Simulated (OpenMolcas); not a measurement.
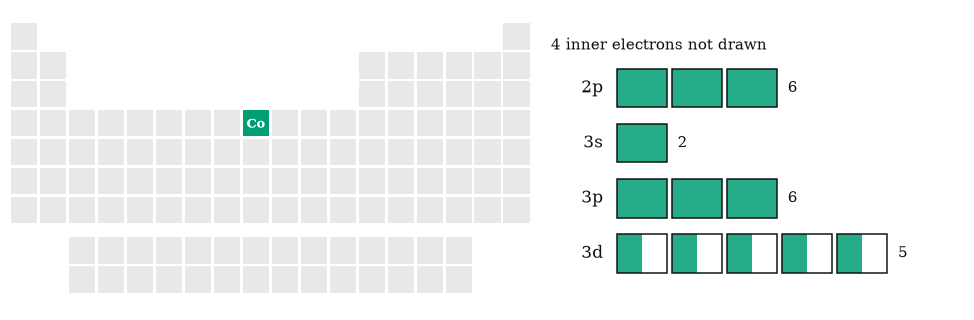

Left, the place of cobalt in the periodic table; right, the outer shells of the leading configuration of the lowest level: a box for each of the 2l + 1 orbitals, shaded by the share of the shell that is filled, with the electron count at the right.

## Run report: Co⁴⁺, multiconfigurational calculation (part 1 of 2)

- system: Co⁴⁺.
- method: state-averaged CASSCF, active space 5 electrons in the shell 3d, basis ANO-R1, X2C scalar Hamiltonian, spin-orbit coupling by RASSI with atomic mean-field integrals (OpenMolcas)

**The input**
```
&GATEWAY
Coord
1

Co 0.0 0.0 0.0
Basis=ANO-R1
Group=XYZ
NoMove
AngMom=0.0 0.0 0.0
AMFI
&SEWARD
&RASSCF
FileOrb=start.orb
Symmetry=1
Spin=6
nActEl=5 0 0
Inactive=3 6
Ras2=5 0
CIRoot=1 1 1
SDav=1
CIMx=300
Iter=120 100
PrWF=0.3
OrbListing=Nothing
MaxOrb=0
Atom
>>> COPY $Project.JobIph JOB001
&RASSCF
FileOrb=start.orb
Symmetry=1
Spin=4
nActEl=5 0 0
Inactive=3 6
Ras2=5 0
CIRoot=24 24 1
SDav=24
CIMx=300
Iter=120 100
PrWF=0.3
OrbListing=Nothing
MaxOrb=0
Atom
>>> COPY $Project.JobIph JOB002
&RASSCF
FileOrb=start.orb
Symmetry=1
Spin=2
nActEl=5 0 0
Inactive=3 6
Ras2=5 0
CIRoot=75 75 1
SDav=75
CIMx=300
Iter=120 100
PrWF=0.3
OrbListing=Nothing
MaxOrb=0
Atom
>>> COPY $Project.JobIph JOB003
&RASSI
NrOfJobIphs=3 1 24 45
1
1 2 3 4 5 6 7 8 9 10 11 12 13 14 15 16 17 18 19 20 21 22 23 24
1 2 3 4 5 6 7 8 9 10 11 12 13 14 15 16 17 18 19 20 21 22 23 24 25 26 27
28 29 30 31 32 33 34 35 36 37 38 39 40 41 42 43 44 45
IphNames
JOB001
JOB002
JOB003
EJob
SpinOrbit
DIPRint=1.0
SOCoupling=1000.0
Subsets=2
MEES
Property=10
'ANGMOM' 1 'ANGMOM' 2 'ANGMOM' 3 'MLTPL  1' 1 'MLTPL  1' 2 'MLTPL  1' 3
'AMFI' 1 'AMFI' 2 'AMFI' 3 'MLTPL  2' 6
SOProperty=3
'ANGMOM' 1 'ANGMOM' 2 'ANGMOM' 3
```

The file start.orb holds starting orbitals from an earlier step. A driver script formed the levels outside the program, from RASSI's spin-orbit matrix and the active-space energies, averaged over the components of each term or state.

Run as:
```bash
OMP_NUM_THREADS=1 MOLCAS_MEM=2252 MOLCAS_PROJECT=a pymolcas a.inp > a.log  # once for each step of the input, in one work folder
```

**The program's output (extracts)**
```
--- SEWARD ---
Basis set label: CO.ANO-R...5S3P2D1F.

      Electronic valence basis set:
      ------------------
      Associated Effective Charge  27.000000 au
      Associated Actual Charge     27.000000 au
      Nuclear Model: Finite nucleus - Gaussian distribution
        Gaussian exponent, Xi/bohr**(-2):  2.87167E+08

      Shell  nPrim  nBasis  Cartesian Spherical Contaminant
         s      20       5        X
         p      12       3        X
         d       9       2                 X
         f       5       1                 X
                  Relativistic X2C integrals
                  Atomic mean-field integrals
--- RASSCF ---
Wave function specifications:
      -----------------------------

      Number of closed shell electrons          18
      Number of electrons in active shells       5
      Max number of holes in RAS1 space          0
      Max nr of electrons in RAS3 space          0
      Number of inactive orbitals                9
      Number of active orbitals                  5
      Number of secondary orbitals              17
      Spin quantum number                      2.5
      State symmetry                             1
Orbital specifications:
      -----------------------

      Symmetry species                           1   2
                                                ag  au
      Frozen orbitals                            0   0
      Inactive orbitals                          3   6
      Active orbitals                            5   0
      RAS1 orbitals                              0   0
      RAS2 orbitals                              5   0
      RAS3 orbitals                              0   0
      Secondary orbitals                         7  10
      Deleted orbitals                           0   0
      Number of basis functions                 15  16
      Number of CSFs                             1
      Number of root(s) required                 1
      Iter CI   SX   CI       RASSCF       Energy    max ROT     max BLB   max BLB  Level Ln srch  Step   QN
          iter iter root      energy       change     param      element    value   shift minimum  type update
 Nr of preliminary CI iterations:   1
      Total energies have been shifted. Add                -1000.00 au
        1   1    6    1  -387.45177363    0.00E+00  -2.05E-01*   5   8 2  6.75E-01*  0.00   0.00    SX    NO
        2   1    5    1  -388.08758653   -6.36E-01*  2.39E-02    4   7 2 -1.61E-01*  0.00   0.00    SX    NO
        3   1    5    1  -388.09781436   -1.02E-02* -1.47E-02    8  15 1  2.88E-02*  0.00   0.00    SX    NO
        4   1    5    1  -388.09916304   -1.35E-03*  5.88E-03    4   7 2 -1.63E-02*  0.00   0.00    SX    NO
        5   1    4    1  -388.09940468   -2.42E-04* -1.82E-03    5   8 2  6.48E-03*  0.00   0.69    QN   YES
        6   1    3    1  -388.09946284   -5.82E-05* -2.72E-05    6  13 1  7.02E-05   0.00   1.01    QN   YES
        7   1    3    1  -388.09946285   -9.75E-09   8.92E-07    6   9 2 -7.63E-06   0.00   1.02    QN   YES
      Convergence after  7 iterations
        8   1    3    1  -388.09946285   -2.68E-11   8.92E-07    5   8 2 -7.15E-07   0.00   1.02    QN   YES
      Natural orbitals and occupation numbers for root  1
      sym 1:   1.000000   1.000000   1.000000   1.000000   1.000000
::    RASSCF root number  1 Total energy:  -1388.09946285
--- RASSCF ---
Wave function specifications:
      -----------------------------

      Number of closed shell electrons          18
      Number of electrons in active shells       5
      Max number of holes in RAS1 space          0
      Max nr of electrons in RAS3 space          0
      Number of inactive orbitals                9
      Number of active orbitals                  5
      Number of secondary orbitals              17
      Spin quantum number                      1.5
      State symmetry                             1
Orbital specifications:
      -----------------------

      Symmetry species                           1   2
                                                ag  au
      Frozen orbitals                            0   0
      Inactive orbitals                          3   6
      Active orbitals                            5   0
      RAS1 orbitals                              0   0
      RAS2 orbitals                              5   0
      RAS3 orbitals                              0   0
      Secondary orbitals                         7  10
      Deleted orbitals                           0   0
      Number of basis functions                 15  16
      Number of CSFs                            24
      Number of root(s) required                24
      Iter CI   SX   CI       RASSCF       Energy    max ROT     max BLB   max BLB  Level Ln srch  Step   QN
          iter iter root      energy       change     param      element    value   shift minimum  type update
 Nr of preliminary CI iterations:   1
      Total energies have been shifted. Add                -1000.00 au
        1   1    2    0  -387.85314703    0.00E+00   1.29E-02    7  14 1 -2.50E-02*  0.00   0.00    SX    NO
        2   1    4    0  -387.85423510   -1.09E-03* -4.20E-03    5   7 2  1.46E-02*  0.00   0.00    SX    NO
        3   1    4    0  -387.85437922   -1.44E-04*  1.97E-03    5   7 2 -4.66E-03*  0.00   0.00    SX    NO
        4   1    4    0  -387.85440531   -2.61E-05* -8.40E-04    5   7 2  2.21E-03*  0.00   0.00    SX    NO
        5   1    3    0  -387.85441022   -4.91E-06*  2.55E-04    5   7 2 -9.37E-04*  0.00   0.70    QN   YES
        6   1    2    0  -387.85441136   -1.14E-06*  3.40E-07    6  13 1 -8.42E-07   0.00   1.00    QN   YES
        7   1    2    0  -387.85441136   -2.50E-12  -2.02E-08    5   7 2  1.63E-07   0.00   1.03    QN   YES
      Convergence after  7 iterations
        8   1    2    0  -387.85441136    1.14E-12  -2.02E-08    5   7 2  7.46E-09   0.00   1.03    QN   YES
      Natural orbitals and occupation numbers for root  1
      sym 1:   1.000000   1.000000   1.000000   1.000000   1.000000
      Natural orbitals and occupation numbers for root  2
      sym 1:   1.000000   1.000000   1.000000   1.000000   1.000000
      Natural orbitals and occupation numbers for root  3
      sym 1:   1.000000   1.000000   1.000000   1.000000   1.000000
::    RASSCF root number  1 Total energy:  -1387.90595736
::    RASSCF root number  2 Total energy:  -1387.90595736
::    RASSCF root number  3 Total energy:  -1387.90595736
::    RASSCF root number  4 Total energy:  -1387.90595736
::    RASSCF root number  5 Total energy:  -1387.90595736
::    RASSCF root number  6 Total energy:  -1387.90595736
::    RASSCF root number  7 Total energy:  -1387.90595736
::    RASSCF root number  8 Total energy:  -1387.90595736
::    RASSCF root number  9 Total energy:  -1387.90595736
::    RASSCF root number 10 Total energy:  -1387.87588170
::    RASSCF root number 11 Total energy:  -1387.87588170
::    RASSCF root number 12 Total energy:  -1387.87588170
::    RASSCF root number 13 Total energy:  -1387.85913999
::    RASSCF root number 14 Total energy:  -1387.85913999
::    RASSCF root number 15 Total energy:  -1387.85913999
::    RASSCF root number 16 Total energy:  -1387.85913999
::    RASSCF root number 17 Total energy:  -1387.85913999
::    RASSCF root number 18 Total energy:  -1387.77555876
::    RASSCF root number 19 Total energy:  -1387.77555876
::    RASSCF root number 20 Total energy:  -1387.77555876
::    RASSCF root number 21 Total energy:  -1387.77555876
::    RASSCF root number 22 Total energy:  -1387.77555876
::    RASSCF root number 23 Total energy:  -1387.77555876
::    RASSCF root number 24 Total energy:  -1387.77555876
--- RASSCF ---
Wave function specifications:
      -----------------------------

      Number of closed shell electrons          18
      Number of electrons in active shells       5
      Max number of holes in RAS1 space          0
      Max nr of electrons in RAS3 space          0
      Number of inactive orbitals                9
      Number of active orbitals                  5
      Number of secondary orbitals              17
      Spin quantum number                      0.5
      State symmetry                             1
Orbital specifications:
      -----------------------

      Symmetry species                           1   2
                                                ag  au
      Frozen orbitals                            0   0
      Inactive orbitals                          3   6
      Active orbitals                            5   0
      RAS1 orbitals                              0   0
      RAS2 orbitals                              5   0
      RAS3 orbitals                              0   0
      Secondary orbitals                         7  10
      Deleted orbitals                           0   0
      Number of basis functions                 15  16
      Number of CSFs                            75
      Number of root(s) required                75
      Iter CI   SX   CI       RASSCF       Energy    max ROT     max BLB   max BLB  Level Ln srch  Step   QN
          iter iter root      energy       change     param      element    value   shift minimum  type update
 Nr of preliminary CI iterations:   1
      Total energies have been shifted. Add                -1000.00 au
        1   1    2    0  -387.70814421    0.00E+00   7.72E-03    8  15 1 -1.51E-02*  0.00   0.00    SX    NO
        2   1    4    0  -387.70854368   -3.99E-04*  2.48E-03    4   8 2  8.83E-03*  0.00   0.00    SX    NO
        3   1    4    0  -387.70859560   -5.19E-05* -1.17E-03    4   8 2 -2.78E-03*  0.00   0.00    SX    NO
        4   1    3    0  -387.70860492   -9.33E-06* -4.93E-04    4   8 2  1.32E-03*  0.00   0.00    SX    NO
        5   1    3    0  -387.70860666   -1.74E-06*  1.49E-04    4   8 2 -5.56E-04*  0.00   0.70    QN   YES
        6   1    2    0  -387.70860706   -3.97E-07*  1.76E-07    4   8 2  7.77E-07   0.00   1.00    QN   YES
        7   1    2    0  -387.70860706   -9.09E-13   1.61E-08    4   8 2  1.26E-07   0.00   1.05    QN   YES
      Convergence after  7 iterations
        8   1    2    0  -387.70860706    4.55E-13   1.61E-08    4   8 2  1.12E-09   0.00   1.05    QN   YES
      Natural orbitals and occupation numbers for root  1
      sym 1:   1.000000   1.000000   1.000000   1.000000   1.000000
      Natural orbitals and occupation numbers for root  2
      sym 1:   1.000000   1.000000   1.000000   1.000000   1.000000
      Natural orbitals and occupation numbers for root  3
      sym 1:   1.000000   1.000000   1.000000   1.000000   1.000000
::    RASSCF root number  1 Total energy:  -1387.82381137
::    RASSCF root number  2 Total energy:  -1387.82381137
::    RASSCF root number  3 Total energy:  -1387.82381137
::    RASSCF root number  4 Total energy:  -1387.82381137
::    RASSCF root number  5 Total energy:  -1387.82381137
::    RASSCF root number  6 Total energy:  -1387.82381137
::    RASSCF root number  7 Total energy:  -1387.82381137
::    RASSCF root number  8 Total energy:  -1387.82381137
::    RASSCF root number  9 Total energy:  -1387.82381137
::    RASSCF root number 10 Total energy:  -1387.82381137
::    RASSCF root number 11 Total energy:  -1387.82381137
::    RASSCF root number 12 Total energy:  -1387.82381137
::    RASSCF root number 13 Total energy:  -1387.82381137
::    RASSCF root number 14 Total energy:  -1387.78622347
::    RASSCF root number 15 Total energy:  -1387.78622347
::    RASSCF root number 16 Total energy:  -1387.78622347
::    RASSCF root number 17 Total energy:  -1387.78622347
::    RASSCF root number 18 Total energy:  -1387.78622347
::    RASSCF root number 19 Total energy:  -1387.78065117
::    RASSCF root number 20 Total energy:  -1387.78065117
::    RASSCF root number 21 Total energy:  -1387.78065117
::    RASSCF root number 22 Total energy:  -1387.78065117
::    RASSCF root number 23 Total energy:  -1387.78065117
::    RASSCF root number 24 Total energy:  -1387.78065117
::    RASSCF root number 25 Total energy:  -1387.78065117
::    RASSCF root number 26 Total energy:  -1387.76070559
::    RASSCF root number 27 Total energy:  -1387.76070559
::    RASSCF root number 28 Total energy:  -1387.76070559
::    RASSCF root number 29 Total energy:  -1387.76070559
::    RASSCF root number 30 Total energy:  -1387.76070559
```

(Continued in part 2.) Outcome of the run: converged.

Time and hardware: the OpenMolcas run behind this took 23 s of wall time on one thread of Arm Neoverse V2. The host was shared with other jobs.
